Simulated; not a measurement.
# Charge state +1 of Sb_H in BeH2 (Ibam), part 2 of 2

One charge state (+1) of a substitutional impurity in BeH2 (Ibam), run in a cell of 72 host atoms with 1 H taken out and 1 Sb put in.

Plane-wave PAW DFT, PBEsol; relaxation and single points of a defect supercell at fixed charge in a uniform background.

So far: The starting structure; Relaxing the atoms, PBEsol.

### 2. Relaxing the atoms, PBEsol (continued)

Level of this step: plane-wave PAW DFT, PBEsol; relaxation of all atoms of a defect supercell at fixed charge in a uniform background.

Relaxation path:

```tsv
step	energy less that of the first step (eV)	largest force component (eV/Å)
1	0.0000	39.2967
2	-12.8159	17.1887
3	-18.5053	5.7166
4	-20.4269	1.1840
5	-20.7281	0.4843
6	-20.8782	0.3200
7	-20.8999	0.3414
8	-20.9080	0.2337
9	-20.8870	0.3365
10	-20.9406	0.0379
11	-20.9431	0.0161
```

Relaxation step 9 was tried and not accepted.

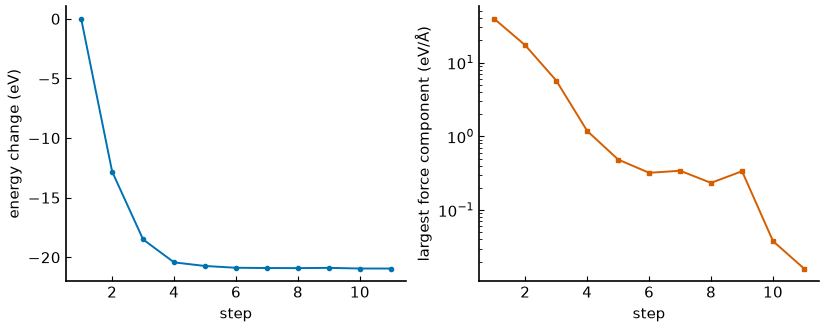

Energy and largest force along the relaxation.

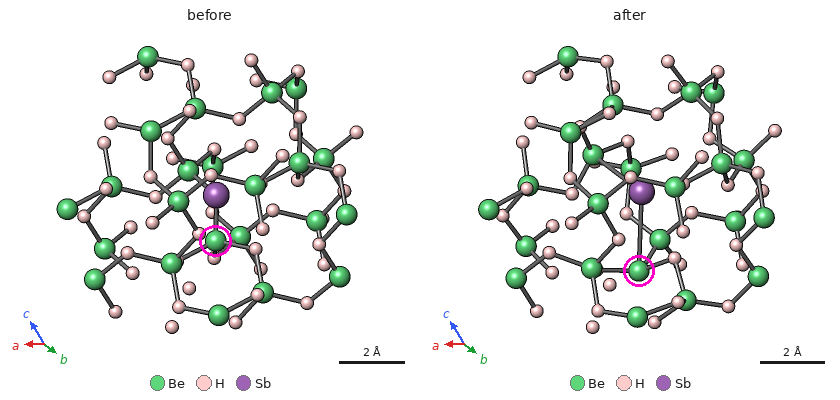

Before and after: the atoms that start within 5 Å of the centre. Be4, which moves most, is ringed if it is among them. Bonds to atoms that aren't drawn are left out.

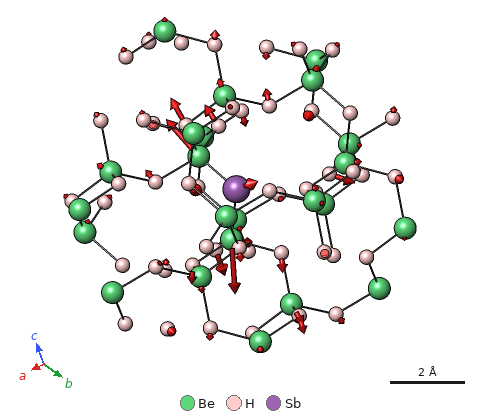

Displacements in the relaxation from the typed sites near the centre, exaggerated, the mean shift taken out; the longest in the cell stands for 0.93 Å. Bonds to atoms that aren't drawn are left out.

The atoms that moved most (Å, from the sites as typed, ahead of the random displacement, the mean shift of all atoms taken out):

```tsv
atom	dx	dy	dz	length
Be4	-0.501	-0.567	0.549	0.935
Be12	-0.142	0.478	-0.633	0.806
H52	0.037	0.329	-0.374	0.500
H60	-0.179	-0.422	0.188	0.496
H58	0.246	-0.274	0.203	0.420
H39	-0.018	0.222	-0.330	0.398
H35	0.045	0.262	0.281	0.387
Sb64	0.329	0.033	0.122	0.353
```

The largest force component ends at 0.0161 eV/Å, within the tolerance of 0.02 eV/Å. The energy fell by 20.94 eV, counted from the randomly displaced start.

Neighbours of Sb64 at the end:

```tsv
atom	distance (Å)
H71	2.311
H32	2.354
Be12	2.423
H46	2.500
Be4	2.540
H55	2.686
H58	2.734
H44	2.779
H39	2.802
H48	2.827
H69	2.838
```

### 3. Single point on the relaxed structure

Defect states can disperse in a cell of this size, so the energy is taken again at a 2×2×2 shifted mesh, on the relaxed structure. This run also reports how far each state near the gap is spread, and the spin density at the nuclei.

The sampling is now a 2×2×2 shifted mesh.

Input file qp1_M3.point/input.yaml:

```yaml
crystal:
  checkpoint: "../qp1_M3.relax.run"
  host: checkpoint
total_charge: 1
basis:
  ecutwfc: 420
  xc_grid: 2
hamiltonian:
  xc: pbesol
kpoints:
  mp_grid: { grid: [2, 2, 2], shift: [0.5, 0.5, 0.5] }
magnetization:
  spin_polarized: true
  initial_magnetization: 3
  spin_locking: { lock_magnetization: hard }
scf:
  occupations: { method: fermi_dirac, width: 0.01 }
  max_iter: 80
output:
  forces: true
  eigenvalues: true
  charged_corrections:
    epsilon: [3.63, 3.74, 3.59]
    static_epsilon: [4.37, 5.16, 5.26]
    defect_position: [0.751455, 0.40254, 0.338096]
  eigenstates: { localisation: true }
  populations: true
  efg: {}
checkpoint:
  read: "../qp1_M3.relax.run"
  write: "../qp1_M3.point.run"
  compress: false
  write_wavefunctions: false
  write_every: 100000
```

The run is started by

```
> dft run input.yaml --threads 4 --pin off --max-ram 7536MiB --backend cpu --events-out ev --progress --plain --runs-dir out
```

Numbers of over 12 decimals in the logs are rounded to 6 here.

Log:

```text
[...]
crystal.checkpoint: the structure is that of <dir>, a `relax` run, at its step 11: its result, under pbesol at a charge of 1 e; 72 atoms read, 0 with a starting moment; crystal.structure_sha256 for this input is
Sb: output.efg is read without spin–orbit coupling, which moves field gradients at and beside such atoms by some per cent and up to a factor of two; PAW files take it under magnetization.noncollinear and magnetization.spin_orbit
[...]
Crystal: 72 atoms, lattice volume = 527.207 Å³
Basis set: ecut = 420 eV, 10305 PW (Γ), exchange–correlation on 160×120×144 points (8 copies of the dense FFT grid, shifted against one another)
Bands: 128, of which v1, the nominal top of the filled ones, is band 55 counted from 1 (54 counted from 0)
Symmetry: 1 space group operations
[...]
k-points: 4 of 8 (time reversal used)
[...]
Stability of the state it starts from, as read at its close in the collinear treatment: not read negative (Ritz values of 1 − χ₀K, real part plus size of imaginary part, from 1.0 to 1.3, by its mixing steps under no symmetry); [...]
Starting moments: Σ|m| = 3 μB on 72 of 72 sites; this step starts from the density that it was given
[...]
iter 1 solved again at ethr=3.14e-6 eV; its pass at ethr=3.10e-3 eV (dr2=3.42e-3 eV) is discarded
[...]
SCF iter   6: F=-9312.101601 eV  HF=-9312.101601 eV  |F-HF|=3.55e-9  |Δ(HF+E_count)|=   7.17e-8  Δρ=4.96e-7 (↑4.96e-7 ↓4.77e-7)  dr2=4.32e-9  dr2_m=4.18e-10  M=3.000 μB ∫|m|=3.039 μB  ethr=6.51e-11  ⟨swp⟩=4.2  Hψ=2224  notcnv=0
SCF 1 converged in 6 iterations: F = -9312.101601 eV  dr2 = 4.32e-9
[...]
SCF converged after 6 iterations
[...]
Magnetization: 3.0000 μB (56.0000 up, 53.0000 down)
Absolute magnetization: 3.0461 μB (∫|ρ↑−ρ↓|, with the PAW one-centre terms)
[...]
Per-site moments (μB) at R_I (Å): [(0.00483442, 0.589416), (0.00522254, 0.590325), (0.00133397, 0.590945), [... 69 left out ...]
Free energy (F): -9312.101601 eV
[...]
Internal energy: -9312.101601 eV  (E = F + TS)
E sigma→0 (E₀):  -9312.101601 eV
Fermi energy:    2.624733 (↑ 3.767636, ↓ 1.210856) eV
[...]
--- Forces (eV/Å), atoms counted from 1 ---
  atom   1  Be    -0.00439174     0.00536566     0.00809831
  atom   2  Be    -0.00663671    -0.00052841     0.01891607
  [... 1 atom left out ...]
  atom   4  Be     0.00499500     0.04084916    -0.05148183
  [... 7 atoms left out ...]
  atom  12  Be     0.02409884     0.00994730    -0.04473992
  [... 19 atoms left out ...]
  atom  32  H      0.01733668    -0.01206377    -0.01354291
  [... 6 atoms left out ...]
  atom  39  H     -0.01694599    -0.00091865    -0.00087290
  [... 6 atoms left out ...]
  atom  46  H      0.01975832     0.05201184    -0.00097563
  [... 1 atom left out ...]
  atom  48  H     -0.00125458     0.04675141    -0.00195443
  [... 6 atoms left out ...]
  atom  55  H     -0.00326178    -0.04735426     0.01676131
  [... 8 atoms left out ...]
  atom  64  Sb    -0.00506050     0.00697438     0.00864773
  [... 4 atoms left out ...]
  atom  69  H     -0.00253483    -0.02560384     0.00146464
  [... 1 atom left out ...]
  atom  71  H      0.02493641    -0.01001571    -0.00681982
  [... 1 atom left out ...]
  max |Σ_I F_I| component: 3.13e-5 eV/Å
--- PAW observables at the nuclei: V_zz in 10²¹ V/m², potentials from the cell's mean, atoms counted from 1 ---
  [... 6 lines on atoms farther from the defect left out ...]
  atom   4  Be V_zz =    +0.588425   η = 0.1063   by run symmetry: allowed
            electrostatic potential = -236.610424 V   contact ρ = 235.864545 e/Å³   contact ρ_s (e/Å³): all electrons +0.006490, valence +0.045879
  [... 14 lines on atoms farther from the defect left out ...]
  atom  12  Be V_zz =    +0.633824   η = 0.0800   by run symmetry: allowed
[...]
atom  32  H  V_zz =    -0.844717   η = 0.6559   by run symmetry: allowed
[...]
atom  39  H  V_zz =    +1.077718   η = 0.6780   by run symmetry: allowed
[...]
atom  46  H  V_zz =    +1.135426   η = 0.4627   by run symmetry: allowed
[...]
atom  48  H  V_zz =    +0.934443   η = 0.8856   by run symmetry: allowed
[...]
atom  55  H  V_zz =    +1.118002   η = 0.5280   by run symmetry: allowed
[...]
atom  64  Sb V_zz =    -7.640435   η = 0.6854   by run symmetry: allowed
[...]
atom  69  H  V_zz =    +1.236524   η = 0.4787   by run symmetry: allowed
[...]
atom  71  H  V_zz =    +1.180610   η = 0.5978   by run symmetry: allowed
[...]
F Makov-Payne    = n/a  (the rows are of the electrons' constant alone; dft place-levels tells what screens the charge)
[...]
--- Band table (eV; the first three rows and the last of 8) ---
[...]
[... further k-points left out ...]
--- Löwdin populations: 72 sites ---
  site symbol       q [e]    m [muB]
     0     Be      0.5873     0.0088
     1     Be      0.5713     0.0103
  [... 1 atom left out ...]
     3     Be      0.5822     0.0081
  [... 7 atoms left out ...]
    11     Be      0.5974     0.0120
  [... 19 atoms left out ...]
    31      H      1.5061     0.0431
  [... 6 atoms left out ...]
    38      H      1.5325     0.0223
  [... 6 atoms left out ...]
    45      H      1.5552     0.0351
  [... 1 atom left out ...]
    47      H      1.5213     0.0088
  [... 6 atoms left out ...]
    54      H      1.5659     0.0144
  [... 8 atoms left out ...]
    63     Sb     15.2204     2.0354
  [... 4 atoms left out ...]
    68      H      1.5505     0.0267
  [... 1 atom left out ...]
    70      H      1.5655     0.0538
  [... 1 atom left out ...]
  spilling = 0.057275 (of n_electrons = 109.000000)
```

The job ended after 34 s (4 threads of Arm Neoverse V2, shared host; peak memory 1.9 GiB; 2.2 min of CPU time).

Under PBEsol at a 2×2×2 shifted mesh the largest force component on this structure is 0.09 eV/Å.

States next to the filling edge at the first k-point, on the run's own zero (eigenstates.tsv). The participation number counts the atoms that a state is spread over, of 72; bands count from 0.

```tsv
spin	band	energy (eV)	occupation	participation	largest share on	share
down	47	-0.889	1.00	43.9	H37	0.05
down	48	-0.800	1.00	42.1	H33	0.05
down	49	-0.752	1.00	41.6	H25	0.07
down	50	-0.670	1.00	44.9	H72	0.05
down	51	-0.570	1.00	42.0	H72	0.06
down	52	-0.287	1.00	40.8	H63	0.07
down	53	2.747	0.00	9.7	Sb64	0.27
down	54	3.037	0.00	7.3	Sb64	0.34
down	55	3.450	0.00	5.1	Sb64	0.42
down	56	5.202	0.00	60.4	Be13	0.02
down	57	5.270	0.00	61.8	H49	0.03
up	50	-0.733	1.00	36.2	H38	0.07
up	51	-0.625	1.00	42.6	H72	0.06
up	52	-0.362	1.00	43.2	H63	0.07
up	53	1.946	1.00	9.5	Sb64	0.27
up	54	2.114	1.00	6.9	Sb64	0.35
up	55	2.373	1.00	4.8	Sb64	0.44
up	56	5.113	0.00	59.3	Be12	0.03
up	57	5.172	0.00	57.9	H49	0.04
up	58	5.272	0.00	56.4	Be12	0.04
up	59	5.467	0.00	60.7	H62	0.03
up	60	5.642	0.00	56.9	H45	0.04
```

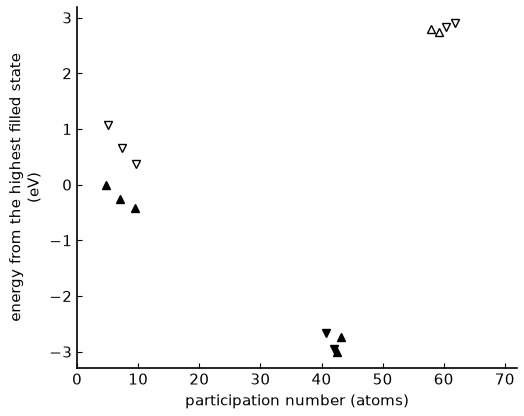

States next to the filling edge at the first k-point: energy against spread. Filled marks are occupied, open marks empty; triangles up and down are the spins.

Under PBEsol at the first k-point of a 2×2×2 shifted mesh, the highest filled state is spin up, spread over 5 of 72 atoms, and the lowest empty one, 0.37 eV above it, is spin down, spread over 10 of 72 atoms.

Löwdin populations of the atoms near the centre, and their excess over far atoms of the same element, which can also hold differences between inequivalent host sites (the log counts sites from 0):

```tsv
atom	distance from the centre (Å)	electrons	excess
Sb64	0.36	15.220	-
Be12	2.22	0.597	0.015
Be4	2.36	0.582	0.000
H32	2.38	1.506	-0.065
H48	2.51	1.521	-0.050
H55	2.59	1.566	-0.005
H69	2.63	1.550	-0.021
H71	2.65	1.566	-0.006
```

The largest moments in the atoms' spheres: Sb64 0.47, H71 0.03, Be12 0.03, H52 0.02, H32 0.02, H46 0.02 μB.

Contact couplings A = (2/3) μ0 ge μB gN μN ρs / (2S h), for each element's most abundant magnetic isotope:

```tsv
atom	isotope	distance from the centre (Å)	contact spin density (e/Å³)	A (MHz)
Sb64	121Sb	0.36	2.89	153.6
H71	1H	2.65	0.122	27.0
H52	1H	2.80	0.114	25.1
H44	1H	2.88	0.0878	19.4
H58	1H	2.97	0.0851	18.8
H46	1H	2.69	0.0793	17.5
H69	1H	2.63	0.0793	17.5
H32	1H	2.38	0.0719	15.9
H60	1H	2.90	0.0691	15.3
H39	1H	2.66	0.0588	13.0
```

### 4. Summary of results

```yaml
charge: +1
total_moment: 3.00 μB, locked in the input
energy_over_the_lowest_state_of_this_charge_uncorrected: 0.42 eV
energy_gained_in_the_first_finished_relaxation_of_this_state_as_set_up: 20.94 eV, from the randomly displaced start
largest_displacement_from_the_ideal_sites: 0.93 Å
neighbours_of_sb64: H 2.31, H 2.35, Be 2.42, H 2.50, Be 2.54, H 2.69, H 2.73 Å
move_of_sb64_off_its_site: 0.35 Å
highest_filled_state_at_the_first_k_point: spin up, spread over 5 of 72 atoms
lowest_empty_state_at_the_first_k_point: 0.37 eV above it, spin down, spread over 10 of 72 atoms
largest_contact_hyperfine_coupling: 154 MHz (121Sb, Sb64)
```

In words: At charge +1 the cell relaxes by 20.94 eV from its start (a figure that depends in part on that start) in its first finished relaxation; after the last one (PBEsol) atoms stand up to 0.93 Å from the ideal sites; at the first k-point the highest filled state is spread over 5 of 72 atoms and the lowest empty one lies 0.37 eV above it. Another run of this charge, with another spin or start, lies 0.42 eV lower under PBEsol at a 2×2×2 shifted mesh, so this is not the ground state. The energy fell by 20.943 eV from the randomly displaced start; against the sites as typed, Be4 ends farthest off, by 0.93 Å, once the mean shift is taken out. Limits: the images are only 8.0 Å apart; PBEsol makes the gap too small and tends to spread out bound carriers; spin–orbit coupling, which can matter with heavy atoms, is left out.

[Logs are printed without paths, hosts, clocks, repeated set-up lines and the standing remarks that a program may print on its own settings, such as how far it seeks lower states.]

[Hosts, paths, dates, database ids (printed as entryN), source tags and the programs' standing remarks are cut or masked in the printed files.]

[A defect's name tells the site on which it was built; relaxed atoms can leave that site.]

[For some hosts the program warned that the k-mesh of the response run may be too coarse for force constants and the static dielectric constant; such warnings are not shown here.]
